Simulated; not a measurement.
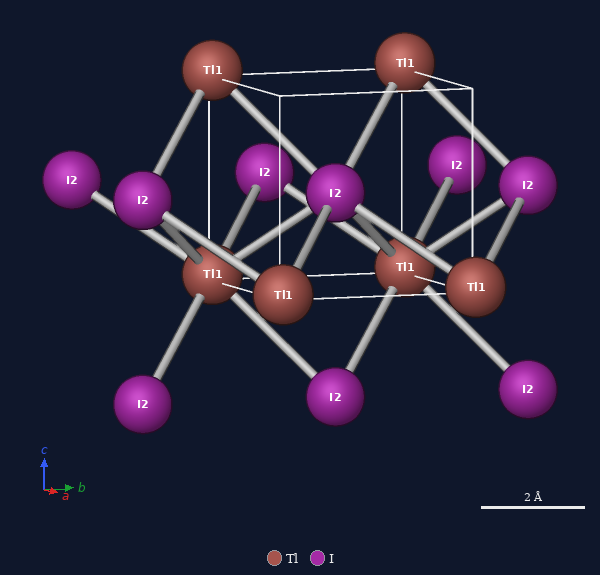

The structure as given in the input (ball-and-stick view of the cell of the calculation, set on other vectors, seen slightly off an axis; bonded neighbours outside the cell are drawn too; atoms are numbered from 1 in the order of the input). Near neighbours in the crystal (not all of them lie inside the picture): Tl has 6 I at 3.01 to 3.59 Å; I has 6 Tl at 3.01 to 3.59 Å.

# TlI: single-point calculation

System: TlI (Pm, 2 atoms in the cell).
Method: DFT LDA+D3(BJ), scalar-relativistic, plane waves, PAW, no spin polarisation.

The structure derives from an entry of the Crystallography Open Database. Figures and captions count atoms from 1; the log counts them from 0 in places.

Input file
```yaml
crystal:
  lattice:
    - [3.9899286426, 0.0, 0.0]
    - [0.0, 3.9899286426, 0.0]
    - [0.0, 0.0, 3.9899286426]
  atoms:
    - { symbol: Tl, position: [0.0462199898, 0.0308133265, 0.0] }
    - { symbol: I, position: [0.4255625785, 0.4503750524, 0.5] }
basis:
  ecutwfc: 420
kpoints:
  mp_grid: { grid: [8, 8, 8] }
hamiltonian:
  xc: lda
  pseudopotentials: { kind: paw }
  dispersion: d3bj
scf:
  occupations: { method: gaussian, width: 0.05 }
output:
  forces: true
  stress: true
  eigenvalues: true
  write_density: true
  write_potential: true
  elf: true
  volumetric_format: npy
```

Command:
```bash
dft run input.yaml --threads 1 --pin off --max-ram 2048MiB --backend cpu --events-out ev --progress --plain --runs-dir out
```

What the program printed
```
Warning: the engine holds no damping parameters fitted to this dispersion correction and functional, so the run takes those fitted to pbe (hamiltonian.dispersion, under Limitations)
Engine: dft, aarch64-unknown-linux-gnu
Pseudopotentials: kind: paw
Pseudopotential: Tl, paw, valence charge 13, recommended cutoff 420 eV (normal), Tl.paw
Pseudopotential: I, paw, valence charge 17, recommended cutoff 420 eV (normal), I.paw
Functional definition: SPW92
  exchange = slater_x
  correlation = pw_c
Crystal: 2 atoms, lattice volume = 63.518 Å³
Basis set: ecut = 420 eV, 1237 PW (Γ)
Bands: 19, of which v1, the nominal top of the filled ones, is band 15 counted from 1 (14 counted from 0)
Symmetry: 2 space group operations
Space group: Pm (ITA 6), of the structure as read, at distance tolerance 4.0e-5 Å
k-points: 170 of 512 (time reversal used)
Non-local potential: Tl, projectors of the file, l = 0: 2, l = 1: 2, l = 2: 2, l = 3: 1
Non-local potential: I, projectors of the file, l = 0: 2, l = 1: 2, l = 2: 2, l = 3: 2
PAW form: soft (Blöchl's): semilocal exchange-correlation on the pseudo side does not see the compensation charge
PAW frozen core: Tl, regenerated for the run's functional, and the local potential with it (the file was generated under x = pbe(κ = 0.804, μ = 0.2195149727645171), c = pbe(β = 0.06672455060314922))
PAW frozen core: I, regenerated for the run's functional, and the local potential with it (the file was generated under x = pbe(κ = 0.804, μ = 0.2195149727645171), c = pbe(β = 0.06672455060314922))
PAW one-centre angular grid: Tl, 590 points (default); XC on 64 Gauss nodes
PAW one-centre angular grid: I, 590 points (default); XC on 64 Gauss nodes
Initial density: superposition of atomic densities (neutral atoms: chi_scale 0, normalization atom), corrected by the library's trained network
Initial wavefunctions: pseudopotential atomic-orbital guess
Functional: x = slater, c = lda
SCF iter   1: F=—  HF=-18504.027245 eV  |F-HF|=—  |Δ(HF+E_count)|=         —  Δρ=4.95e-3  dr2=1.10e-2  ethr=1.77e-3  ⟨swp⟩=6.8  Hψ=18069  notcnv=0
preconditioner: auto → Resta (q_TF=auto, 2.408 Å⁻¹)  ε∞=3.7  [insulator: Δε(μ)=0.620 eV  Ē_g=12.591 eV  σ=0.050 eV  W_gap=1.00  n_scr=18 (ndim 8)  ℏωp=20.8 eV  f_vac=0.000  D(μ)=0.00/eV (n_scr^D=0)  ε∞_Penn≈3.7]
SCF iter   2: F=—  HF=-18504.022558 eV  |F-HF|=—  |Δ(HF+E_count)|=   4.69e-3  Δρ=2.30e-3  dr2=2.26e-3  ethr=3.67e-5  ⟨swp⟩=2.0  Hψ=6507  notcnv=0
SCF iter   3: F=—  HF=-18504.021981 eV  |F-HF|=—  |Δ(HF+E_count)|=   5.77e-4  Δρ=4.70e-4  dr2=1.12e-4  ethr=7.55e-6  ⟨swp⟩=2.5  Hψ=5705  notcnv=0
SCF iter   4: F=—  HF=-18504.021962 eV  |F-HF|=—  |Δ(HF+E_count)|=   1.89e-5  Δρ=1.23e-4  dr2=1.15e-5  ethr=3.74e-7  ⟨swp⟩=2.1  Hψ=4762  notcnv=0
SCF iter   5: F=—  HF=-18504.021960 eV  |F-HF|=—  |Δ(HF+E_count)|=   2.15e-6  Δρ=2.61e-5  dr2=3.49e-7  ethr=3.83e-8  ⟨swp⟩=2.2  Hψ=3912  notcnv=0
SCF iter   6: F=-18504.021960 eV  HF=-18504.021960 eV  |F-HF|=8.26e-9  |Δ(HF+E_count)|=   1.22e-7  Δρ=6.07e-6  dr2=2.34e-8  ethr=3.33e-10  ⟨swp⟩=11.3  Hψ=24056  notcnv=0
SCF 1 converged in 6 iterations: F = -18504.021960 eV  dr2 = 2.34e-8
  greatest PAW one-centre occupation: 1.000 electrons in one spin orbital (limit 2), on the I atom at site 1 (counted from 0), in its partial waves of l = 2
```

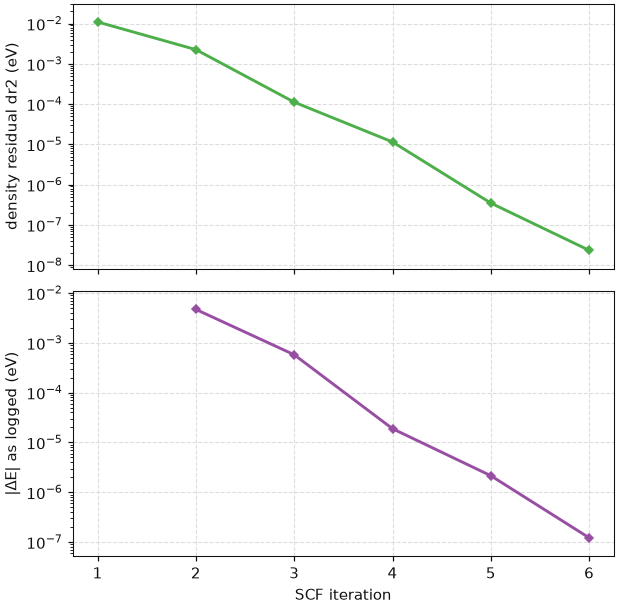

Convergence of the self-consistent field: density residual dr2 and size of the energy change against the SCF iteration. The residual falls at every step.

```
SCF converged after 6 iterations
Free energy (F): -18504.021960 eV
Harris-Foulkes:  -18504.021960 eV  (|F-HF|=8.26e-9)
Internal energy: -18504.021960 eV  (E = F + TS)
E sigma→0 (E₀):  -18504.021960 eV
Fermi energy:    8.700023 eV
--- Per-component energies (eV) ---
  E_band       = -348.424052
  E_kinetic    = 524.734136
  E_local      = -2718.617122  (includes V_loc(G=0)·N_el)
  E_nonlocal   = 236.096801
  E_hartree    = 1287.279896
  E_xc         = -358.228029
  E_vxc        = -274.103384  (∫ρ·V_xc dr)
  E_paw        = -14525.906795  (= ΣΔE_a)
  E_vpaw       = -691.093886  (= ΣTr[D̂ρ^β])
  E_aug_tail   = 0.000101  (compensation charges beyond the density's cutoff)
  E_ewald      = -2949.304070
  E_disp       = -0.716532  (pairwise vdW)
  E_core_change = 0.639654  (= ΣΔE_core)
  E_smearing   = -0.000000  (= −TS)
  E_closure    = -0.000000  (closes the sum)
  Σ components = -18504.021960   (vs F -18504.021960, Δ=0.00e0)
--- Forces (eV/Å), atoms counted from 1 ---
  atom   1  Tl    -0.71238816    -0.57448369     0.00000000
  atom   2  I      0.71234753     0.57445434     0.00000000
  max |Σ_I F_I| component: 4.06e-5 eV/Å
--- Stress (GPa, compression-positive) ---
        2.038511       2.003554       0.000000
        2.003554       2.705622       0.000000
        0.000000       0.000000       3.438444
  P = ⅓ Tr σ = 2.7275 GPa (27.275 kbar)
--- Band table (eV; the first three rows and the last of 170) ---
  k-point 0: bands = ["-36.1562", "-36.1539", "-36.1363", "-36.1311", "-36.1274", "-4.8938", "-2.3092", "-2.3010", "-2.1679", "-2.1312", "-2.1196", "3.5150", "6.3744", "6.5860", "6.8345", "12.1967", "12.9526", "15.3445", "15.9441"]
  k-point 1: bands = ["-36.1563", "-36.1537", "-36.1363", "-36.1311", "-36.1274", "-4.8246", "-2.3062", "-2.2804", "-2.1696", "-2.1325", "-2.1266", "3.1412", "6.3883", "6.7518", "7.0015", "12.3063", "13.1579", "14.7212", "15.5088"]
  k-point 2: bands = ["-36.1564", "-36.1532", "-36.1365", "-36.1311", "-36.1273", "-4.6462", "-2.2994", "-2.2323", "-2.1676", "-2.1511", "-2.1243", "2.3356", "6.6009", "6.9946", "7.4516", "12.2298", "12.5559", "14.0891", "15.2535"]
  k-point 169: bands = ["-36.1569", "-36.1518", "-36.1369", "-36.1301", "-36.1264", "-3.8606", "-2.3160", "-2.2968", "-2.0437", "-2.0337", "-1.9940", "4.1575", "5.2269", "5.5043", "5.6805", "9.0264", "9.7633", "9.8642", "20.9412"]
```

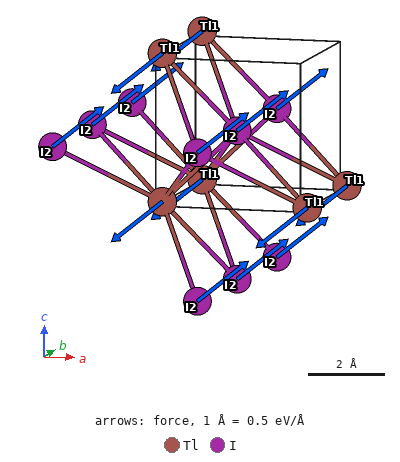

Forces on the atoms as blue arrows (ball-and-stick view of the cell of the calculation, set on other vectors, seen slightly off an axis; bonded neighbours outside the cell are drawn too; atoms are numbered from 1 in the order of the input). The largest act on Tl1 (0.92 eV/Å); I2 (0.92 eV/Å). The geometry is not a stationary point of this energy.

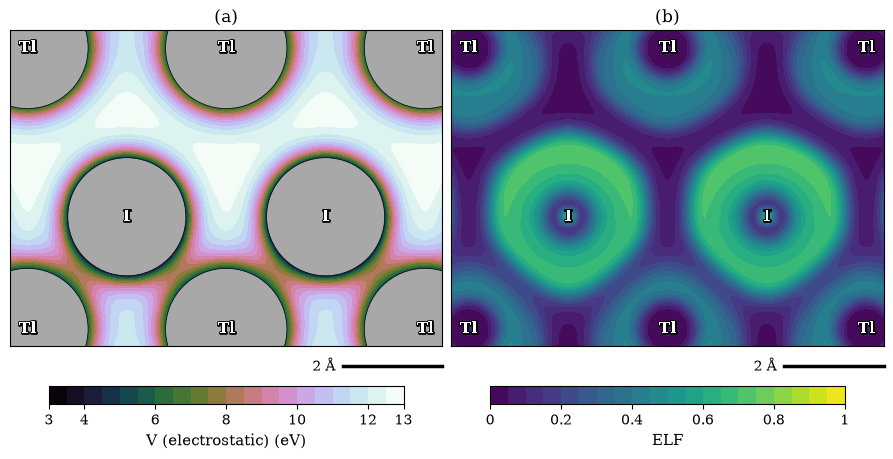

(a) electrostatic potential energy of an electron; (b) electron localisation function on the (101̄) plane of the conventional cell. Grey discs, where drawn, cover atomic cores. The section cuts through Tl and I sites. Tl–I (3.01 Å): the ELF peaks at about 0.65 in the valence shell of I, 1.1 Å from its nucleus, and drops to about 0.20 between the two atoms. Outside the cores the potential energy rises away from the atoms and is highest about 2.2 Å from the nearest atoms; outside the discs it spans about 9 eV, and its zero is arbitrary. Core electrons are frozen (PAW), so the fields are smoothed inside the atomic spheres.

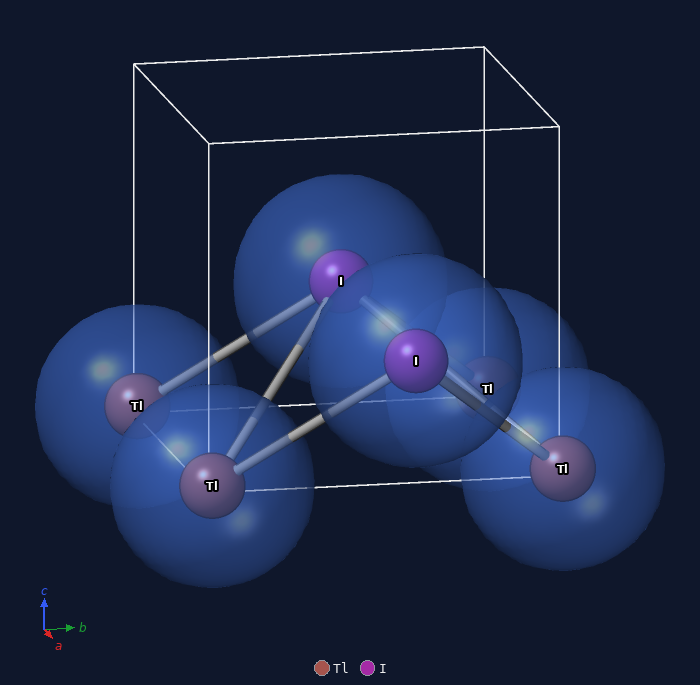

Isosurface of the valence electron density at 0.4 e/Å³ (blue), seen slightly off an axis. Sticks mark near contacts. The outline is the cell set on symmetry axes. At this value the density breaks into separate islands; it holds about 80 % of the electrons treated as valence (semicore included). It is pinched off along the Tl–I (3.01 Å) and Tl–I (3.41 Å) contacts. On the grid the lowest density along these lines, outside the cores, is 0.26 e/Å³ (Tl–I, 3.01 Å) and 0.13 e/Å³ (Tl–I, 3.41 Å).

Summary

| quantity | value |
| --- | --- |
| outcome | converged |
| space group (tolerance 0.01 Å) | Pm (6) |
| electrons treated | 30 |
| free energy | −18504.0220 eV |
| Fermi energy | 8.700 eV |
| gap on the k-point mesh | 0.65 eV |
| pressure | 2.73 GPa |
| largest force (length of the vector) | 0.915 eV/Å |
| hardware | 1 thread of Arm Neoverse N1, 98 GiB of memory available, shared host |
| wall time | 50 s |
| peak memory | 0.46 GiB |

Notes on the run: the dispersion correction has no parameters fitted for this combination and takes those fitted for PBE. Spin–orbit coupling is left out, which matters for Tl.
